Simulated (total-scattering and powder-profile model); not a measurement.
# Reading crystallite size from peak widths: K₃Mn₂F₇

K₃Mn₂F₇ in the tetragonal space group I4/mmm; a = 4.174 Å and c = 21.474 Å (computed by DFT). The lines were simulated for Cu Kα₁ radiation with everything equal but the crystallites: large ones, ones of 20 nm and 12 nm, and ones with a microstrain of 0.1 %. The left panel shows the shape that the simulation gives one line, without its neighbours; the right one shows the widths of all lines.

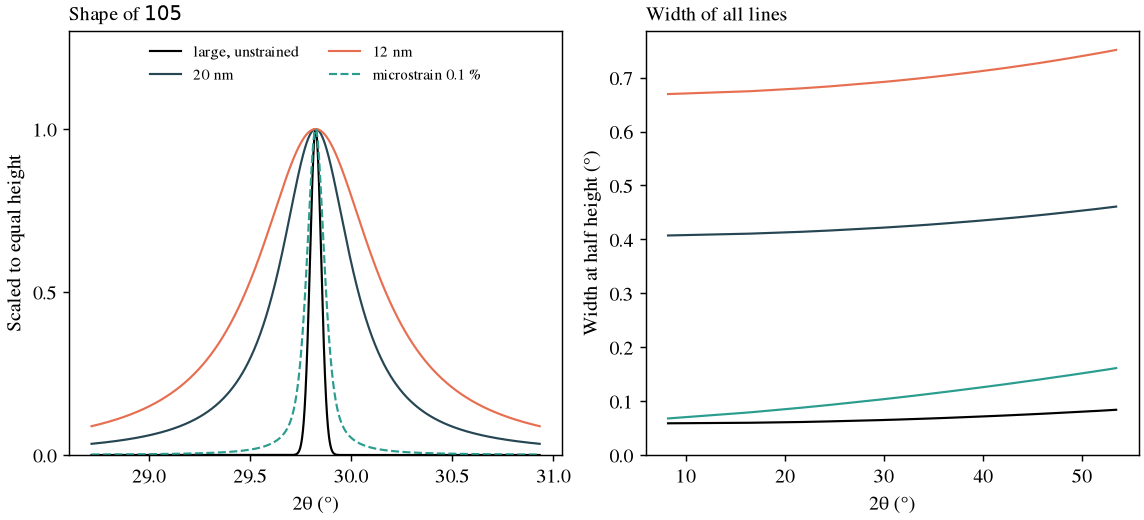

(105) at 29.8° is 0.065° wide for large, unstrained crystallites, which is the instrument's share, and 0.692° for crystallites of 12 nm. Scherrer's formula D = 0.9λ/(β cos θ), with the difference of 0.627° as β, gives 13.1 nm against the 12 nm put in; the two widths don't simply add, since the instrument's part is Gaussian and that of the size Lorentzian. Microstrain, a spread of the lattice constants, broadens lines by 4ε tan θ and so acts most at high angles (0.068° to 0.161° wide over this range at 0.1 %), while the size broadens them by 1/cos θ, nearly evenly at low angles. That difference tells the two apart. Whether K₃Mn₂F₇ takes this structure at room conditions isn't tested here.
